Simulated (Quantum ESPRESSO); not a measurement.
**AlP: band edges, effective masses and transport**

Wanted: the gap, valleys, effective masses and constant-relaxation-time transport of AlP.

Method: DFT LDA, scalar-relativistic, plane waves, PseudoDojo norm-conserving pseudopotentials, in Quantum ESPRESSO 7.5.

## 1. Set-up

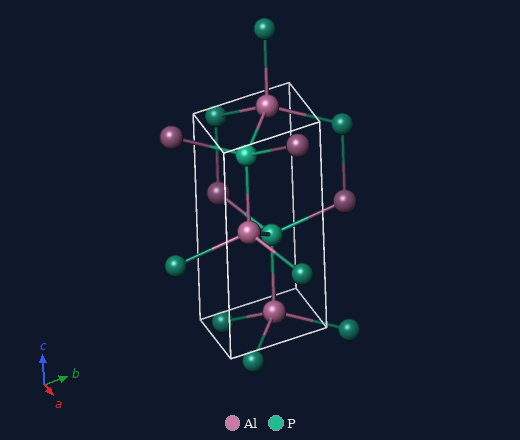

The starting structure, seen slightly off an axis (aluminium pink, phosphorus teal). Some periodic images of atoms are drawn too.

## 2. A first look on a coarse mesh

A coarse mesh with broad smearing shows cheaply whether there is a gap and how far the cell is from rest. The later settings follow from it.

File probe.in:

```
&control
   calculation = 'scf'
   prefix = 'x'
   outdir = './tmp'
   pseudo_dir = './pseudo'
   tprnfor = .true.
   tstress = .true.
   verbosity = 'high'
/
&system
   ibrav = 0
   nat = 4
   ntyp = 2
   ecutwfc = 48.0
   occupations = 'smearing'
   smearing = 'gaussian'
   degauss = 0.01
/
&electrons
   conv_thr = 1.0d-07
   mixing_beta = 0.7
   electron_maxstep = 100
/
ATOMIC_SPECIES
 Al     26.9815  Al.upf
 P      30.9738  P.upf
CELL_PARAMETERS angstrom
     3.863482691    0.000000000    0.000000000
    -1.931741345    3.345874157    0.000000000
     0.000000000    0.000000000    6.341443000
ATOMIC_POSITIONS crystal
 Al     0.333333333   0.666666667   0.000069000
 Al     0.666666667   0.333333333   0.500069000
 P      0.333333333   0.666666667   0.374931000
 P      0.666666667   0.333333333   0.874931000
K_POINTS automatic
 6 6 4 0 0 0
```

On the command line:

```console
OMP_NUM_THREADS=1 mpirun -n 4 pw.x -nk 4 -in probe.in > probe.out
```

The program printed:

```text
Program PWSCF v.7.5

     This program is part of the open-source Quantum ESPRESSO suite
     for quantum simulation of materials; please cite
         "P. Giannozzi et al., J. Phys.:Condens. Matter 21 395502 (2009);
         "P. Giannozzi et al., J. Phys.:Condens. Matter 29 465901 (2017);
         "P. Giannozzi et al., J. Chem. Phys. 152 154105 (2020);
     in publications or presentations arising from this work. More details at

     Message from routine setup:
     using ibrav=0 with symmetry is DISCOURAGED, use correct ibrav instead

     G-vector sticks info
     --------------------
     sticks:   dense  smooth     PW     G-vecs:    dense   smooth      PW
     Sum         703     703    211                24767    24767    4007

     Using Slab Decomposition

     bravais-lattice index     =            0
     lattice parameter (alat)  =       7.3009  a.u.
     unit-cell volume          =     553.1887 (a.u.)^3
     number of atoms/cell      =            4
     number of atomic types    =            2
     number of electrons       =        16.00
     number of Kohn-Sham states=           12
     kinetic-energy cutoff     =      48.0000  Ry
     charge density cutoff     =     192.0000  Ry
     scf convergence threshold =      1.0E-07
     mixing beta               =       0.7000
     number of iterations used =            8  plain     mixing
     Exchange-correlation= SLA  PW   NOGX NOGC
                           (   1   4   0   0   0   0   0)

     celldm(1)=   7.300924  celldm(2)=   0.000000  celldm(3)=   0.000000
     celldm(4)=   0.000000  celldm(5)=   0.000000  celldm(6)=   0.000000

     crystal axes: (cart. coord. in units of alat)
               a(1) = (   1.000000   0.000000   0.000000 )
               a(2) = (  -0.500000   0.866025   0.000000 )
               a(3) = (   0.000000   0.000000   1.641380 )

     reciprocal axes: (cart. coord. in units 2 pi/alat)
               b(1) = (  1.000000  0.577350 -0.000000 )
               b(2) = (  0.000000  1.154701  0.000000 )
               b(3) = (  0.000000 -0.000000  0.609243 )

     PseudoPot. # 1 for Al read from file:
     ./pseudo/Al.upf
     Pseudo is Norm-conserving + core correction, Zval =  3.0
     Using radial grid of 1854 points,  6 beta functions with:
                l(1) =   0
                l(2) =   0
                l(3) =   1
                l(4) =   1
                l(5) =   2
                l(6) =   2

     PseudoPot. # 2 for P  read from file:
     ./pseudo/P.upf
     Pseudo is Norm-conserving + core correction, Zval =  5.0
     Using radial grid of 1298 points,  6 beta functions with:
                l(1) =   0
                l(2) =   0
                l(3) =   1
                l(4) =   1
                l(5) =   2
                l(6) =   2

     atomic species   valence    mass     pseudopotential
     Al                3.00    26.98150     Al( 1.00)
     P                 5.00    30.97380     P ( 1.00)

     12 Sym. Ops. (no inversion) found ( 6 have fractional translation)

                                    s                        frac. trans.

      isym =  1     identity

 cryst.   s( 1) = (     1          0          0      )
                  (     0          1          0      )
                  (     0          0          1      )

 cart.    s( 1) = (  1.0000000 -0.0000000  0.0000000 )
                  (  0.0000000  1.0000000  0.0000000 )
                  (  0.0000000  0.0000000  1.0000000 )

      isym =  2     180 deg rotation - cart. axis [0,0,1]

 cryst.   s( 2) = (    -1          0          0      )    f =(  0.0000000 )
                  (     0         -1          0      )       (  0.0000000 )
                  (     0          0          1      )       ( -0.5000000 )

 cart.    s( 2) = ( -1.0000000  0.0000000  0.0000000 )    f =(  0.0000000 )
                  (  0.0000000 -1.0000000  0.0000000 )       (  0.0000000 )
                  (  0.0000000  0.0000000  1.0000000 )       ( -0.8206900 )

      isym =  3      60 deg rotation - cryst. axis [0,0,1]

 cryst.   s( 3) = (     1          1          0      )    f =(  0.0000000 )
                  (    -1          0          0      )       (  0.0000000 )
                  (     0          0          1      )       ( -0.5000000 )

 cart.    s( 3) = (  0.5000000 -0.8660254  0.0000000 )    f =(  0.0000000 )
                  (  0.8660254  0.5000000  0.0000000 )       (  0.0000000 )
                  (  0.0000000  0.0000000  1.0000000 )       ( -0.8206900 )

      isym =  4      60 deg rotation - cryst. axis [0,0,-1]

 cryst.   s( 4) = (     0         -1          0      )    f =(  0.0000000 )
                  (     1          1          0      )       ( -0.0000000 )
                  (     0          0          1      )       ( -0.5000000 )

 cart.    s( 4) = (  0.5000000  0.8660254  0.0000000 )    f =(  0.0000000 )
                  ( -0.8660254  0.5000000  0.0000000 )       ( -0.0000000 )
                  (  0.0000000  0.0000000  1.0000000 )       ( -0.8206900 )

      isym =  5     120 deg rotation - cryst. axis [0,0,1]

 cryst.   s( 5) = (     0          1          0      )
                  (    -1         -1          0      )
                  (     0          0          1      )

 cart.    s( 5) = ( -0.5000000 -0.8660254  0.0000000 )
                  (  0.8660254 -0.5000000  0.0000000 )
                  (  0.0000000  0.0000000  1.0000000 )

      isym =  6     120 deg rotation - cryst. axis [0,0,-1]

 cryst.   s( 6) = (    -1         -1          0      )
                  (     1          0          0      )
                  (     0          0          1      )

 cart.    s( 6) = ( -0.5000000  0.8660254  0.0000000 )
                  ( -0.8660254 -0.5000000  0.0000000 )
                  (  0.0000000  0.0000000  1.0000000 )

      isym =  7     inv. 180 deg rotation - cart. axis [0,1,0]

 cryst.   s( 7) = (     1          0          0      )    f =(  0.0000000 )
                  (    -1         -1          0      )       (  0.0000000 )
                  (     0          0          1      )       ( -0.5000000 )

 cart.    s( 7) = (  1.0000000 -0.0000000  0.0000000 )    f =(  0.0000000 )
                  (  0.0000000 -1.0000000  0.0000000 )       (  0.0000000 )
                  (  0.0000000  0.0000000  1.0000000 )       ( -0.8206900 )

      isym =  8     inv. 180 deg rotation - cart. axis [1,0,0]

 cryst.   s( 8) = (    -1          0          0      )
                  (     1          1          0      )
                  (     0          0          1      )

 cart.    s( 8) = ( -1.0000000  0.0000000  0.0000000 )
[...]
occupation numbers
[...]
k = 0.0000-0.5774 0.0000 (  3118 PWs)   bands (ev):

[...]
occupation numbers
[...]
k = 0.0000-0.5774 0.1523 (  3114 PWs)   bands (ev):

[...]
occupation numbers
[...]
k = 0.0000-0.5774-0.3046 (  3112 PWs)   bands (ev):

[...]
occupation numbers
[...]
k = 0.1667 0.2887 0.0000 (  3112 PWs)   bands (ev):

[...]
occupation numbers
[...]
k = 0.1667 0.2887 0.1523 (  3102 PWs)   bands (ev):

[...]
occupation numbers
[...]
k = 0.1667 0.2887-0.3046 (  3110 PWs)   bands (ev):

[...]
occupation numbers
[...]
k = 0.1667 0.4811 0.0000 (  3098 PWs)   bands (ev):

[...]
occupation numbers
[...]
k = 0.1667 0.4811 0.1523 (  3118 PWs)   bands (ev):

[...]
occupation numbers
[...]
k = 0.1667 0.4811-0.3046 (  3120 PWs)   bands (ev):

    -4.7492  -4.7492  -0.3309  -0.3309   2.2176   2.2176   3.4295   3.4295
     7.7622   7.7622   9.1652   9.1652

     occupation numbers
     1.0000   1.0000   1.0000   1.0000   1.0000   1.0000   1.0000   1.0000
     0.0000   0.0000   0.0000   0.0000

          k = 0.3333 0.5774 0.0000 (  3108 PWs)   bands (ev):

    -4.5571  -4.5571   0.2017   0.2017   0.7282   2.2491   2.2491   2.4155
     6.9747  10.8802  10.8809  10.9312

     occupation numbers
     1.0000   1.0000   1.0000   1.0000   1.0000   1.0000   1.0000   1.0000
     0.0000   0.0000   0.0000   0.0000

          k = 0.3333 0.5774 0.1523 (  3105 PWs)   bands (ev):

    -4.5311  -4.5311  -0.1580  -0.1580   0.9007   2.0434   2.9303   2.9303
     7.7354   8.9939   8.9939  10.8195

     occupation numbers
     1.0000   1.0000   1.0000   1.0000   1.0000   1.0000   1.0000   1.0000
     0.0000   0.0000   0.0000   0.0000

          k = 0.3333 0.5774-0.3046 (  3114 PWs)   bands (ev):

    -4.5041  -4.5041  -0.4220  -0.4220   1.3874   1.3874   3.6322   3.6322
     7.8581   7.8581   9.4694   9.4694

     occupation numbers
     1.0000   1.0000   1.0000   1.0000   1.0000   1.0000   1.0000   1.0000
     0.0000   0.0000   0.0000   0.0000

     the Fermi energy is     5.9278 ev

!    total energy              =     -37.44623229 Ry
     estimated scf accuracy    <          5.6E-09 Ry
     smearing contrib. (-TS)   =      -0.00000000 Ry
     internal energy E=F+TS    =     -37.44623229 Ry

     The total energy is F=E-TS. E is the sum of the following terms:
     one-electron contribution =       6.24445822 Ry
     hartree contribution      =       3.73055957 Ry
     xc contribution           =     -12.66951789 Ry
     ewald contribution        =     -34.75173218 Ry

     convergence has been achieved in   8 iterations

     Forces acting on atoms (cartesian axes, Ry/au):

     atom    1 type  1   force =     0.00000000    0.00000000   -0.00017910
     atom    2 type  1   force =    -0.00000000   -0.00000000   -0.00017910
     atom    3 type  2   force =    -0.00000000    0.00000000    0.00017910
     atom    4 type  2   force =     0.00000000    0.00000000    0.00017910
     The non-local contrib.  to forces
     atom    1 type  1   force =     0.00000000    0.00000000    0.00270135
     atom    2 type  1   force =     0.00000000    0.00000000    0.00270135
     atom    3 type  2   force =     0.00000000    0.00000000   -0.00073216
     atom    4 type  2   force =    -0.00000000   -0.00000000   -0.00073216
     The ionic contribution  to forces
     atom    1 type  1   force =     0.00000000   -0.00000000    0.03737558
     atom    2 type  1   force =    -0.00000000    0.00000000    0.03737558
     atom    3 type  2   force =     0.00000000   -0.00000000   -0.03737558
     atom    4 type  2   force =    -0.00000000    0.00000000   -0.03737558
     The local contribution  to forces
     atom    1 type  1   force =    -0.00000000    0.00000000   -0.03998506
     atom    2 type  1   force =     0.00000000   -0.00000000   -0.03998507
     atom    3 type  2   force =     0.00000000   -0.00000000    0.03819494
     atom    4 type  2   force =    -0.00000001    0.00000001    0.03819494
     The core correction contribution to forces
[...]
The Hubbard contrib.    to forces
     atom    1 type  1   force =     0.00000000    0.00000000    0.00000000
     atom    2 type  1   force =     0.00000000    0.00000000    0.00000000
     atom    3 type  2   force =     0.00000000    0.00000000    0.00000000
     atom    4 type  2   force =     0.00000000    0.00000000    0.00000000
     The SCF correction term to forces
     atom    1 type  1   force =     0.00000000   -0.00000000    0.00000059
     atom    2 type  1   force =    -0.00000000    0.00000000    0.00000059
     atom    3 type  2   force =     0.00000000   -0.00000000    0.00000021
     atom    4 type  2   force =    -0.00000000    0.00000000    0.00000021

     Total force =     0.000358     Total SCF correction =     0.000001

     Computing stress (Cartesian axis) and pressure

          total   stress  (Ry/bohr**3)                   (kbar)     P=      -21.62
  -0.00014629   0.00000000  -0.00000000          -21.52        0.00       -0.00
   0.00000000  -0.00014629  -0.00000000            0.00      -21.52       -0.00
   0.00000000   0.00000000  -0.00014826            0.00        0.00      -21.81

     kinetic stress (kbar)   2404.82     -0.00      0.00
                               -0.00   2404.82      0.00
                                0.00      0.00   2403.71

     local   stress (kbar)   -879.33     -0.00      0.00
                               -0.00   -879.33     -0.00
                                0.00     -0.00  -1014.51

     nonloc. stress (kbar)   2196.00     -0.00      0.00
                               -0.00   2196.00      0.00
                                0.00     -0.00   2188.98

     hartree stress (kbar)    315.75      0.00     -0.00
                                0.00    315.75     -0.00
                               -0.00     -0.00    360.54

     exc-cor stress (kbar)   -173.69      0.00      0.00
                                0.00   -173.69      0.00
                                0.00      0.00   -173.69

     corecor stress (kbar)   -772.08     -0.00      0.00
                               -0.00   -772.08     -0.00
                                0.00     -0.00   -771.55

     ewald   stress (kbar)  -3112.98      0.00     -0.00
                                0.00  -3112.98      0.00
                               -0.00      0.00  -3015.28

     hubbard stress (kbar)      0.00      0.00      0.00
                                0.00      0.00      0.00
                                0.00      0.00      0.00

     DFT-D   stress (kbar)      0.00      0.00      0.00
[...]
XDM     stress (kbar)      0.00      0.00      0.00
[...]
dft-nl  stress (kbar)      0.00      0.00      0.00
                                0.00      0.00      0.00
                                0.00      0.00      0.00

     TS-vdW  stress (kbar)      0.00      0.00      0.00
                                0.00      0.00      0.00
                                0.00      0.00      0.00

     MDB     stress (kbar)      0.00      0.00      0.00
                                0.00      0.00      0.00
                                0.00      0.00      0.00

     3D-RISM stress (kbar)      0.00      0.00      0.00
                                0.00      0.00      0.00
                                0.00      0.00      0.00

     Writing all to output data dir ./tmp/x.save/ :
     XML data file, charge density, pseudopotentials, collected wavefunctions

   JOB DONE.
```

Wall time 4.8 s (4 MPI ranks of Arm Neoverse V1, shared host); peak memory 0.08 GiB; 19 s of CPU time.

Numbers from this step:

```yaml
free_energy: -509.4819 eV
energy_per_atom: -127.3705 eV
volume_per_atom: 20.49 Å³
pressure: -2.162 GPa
gap_on_the_ground_state_mesh: 1.807 eV
```

The cell starts stretched (-2.2 GPa), and the mesh shows a gap of 1.81 eV.

[end of part 1 of 6]

[Launcher and loader lines and one remark on files are left out of these logs.]

[Logs are printed without paths, hosts, clocks, repeated set-up lines and the standing remarks that a program may print on its own settings, such as how far it seeks lower states.]

[Hosts, paths, dates, database ids (printed as entryN), source tags and the programs' standing remarks are cut or masked in the printed files.]
